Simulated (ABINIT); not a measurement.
**AlP (F-43m): least direct gap against volume**

The cell of AlP (F-43m) is scaled evenly and the response computed anew at each volume, on one mesh.

The structure is cubic, space group F-43m (No. 216). The conventional cell has a = 5.451 Å, b = 5.451 Å, c = 5.451 Å, α = 90.00°, β = 90.00°, γ = 90.00°. P on site c is surrounded by 4 Al at 2.36 Å. Al on site a is surrounded by 4 P at 2.36 Å.

Method: ABINIT 10.8.3, LDA, independent particles, k-mesh 10×10×10, Lorentzian half width 0.04 eV.

Launch of the response step: `optic optic.abi`. The series took 2.8 min in all, its band step included, on 4 threads of Intel(R) Xeon(R) Processor @ 2.70GHz (shared host).

| V/V₀ | V (Å³, primitive cell) | least direct gap (eV) |
| --- | --- | --- |
| 0.94 | 38.06 | ? |
| 0.97 | 39.28 | 3.391 |
| 1.00 | 40.49 | 3.131 |
| 1.03 | 41.71 | 2.882 |
| 1.06 | 42.92 | 2.644 |

For small changes the quantity should be close to linear in ln V.

Working, on the rows shown:

| x = ln(V/V₀) | y = least direct gap |
| --- | --- |
| -0.0304592 | 3.391 |
| 0 | 3.131 |
| 0.0295588 | 2.882 |
| 0.0582689 | 2.644 |

Means: x̄ = 0.014342, ȳ = 3.012. Σ(x − x̄)(y − ȳ) = -0.03683, Σ(x − x̄)² = 0.004374. Slope = -0.03683 / 0.004374 = -8.42; intercept = ȳ − slope · x̄ = 3.1328. The line misses the rows shown by at most 0.0019 eV.

Task: Fill in the last column of the withheld row.

Result: At x = -0.061875 the line gives y = 3.6538 eV. The run gave 3.580 eV, so the extrapolation is off by 0.074 eV, 8 % of the range in the table. Beyond its data the fit drifts from the curve.

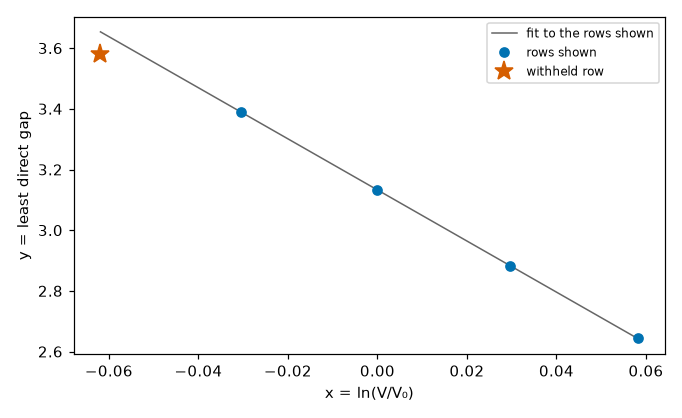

Between the rows on either side of x = 0 the slope is (2.882 − 3.391) / (0.029559 − (-0.030459)) = -8.481. That is a volume deformation potential of -8.5 eV: the least direct gap on this mesh widens by 85 meV for each per cent of compression. The slopes between neighbouring rows jump (-6, -8.5, -8.4, -8.3), which marks a change of the band edge or numerical noise, so this slope is rough. The cell comes from an older database entry, whose edges can be off by a per cent or so. LDA gaps are as a rule too small.
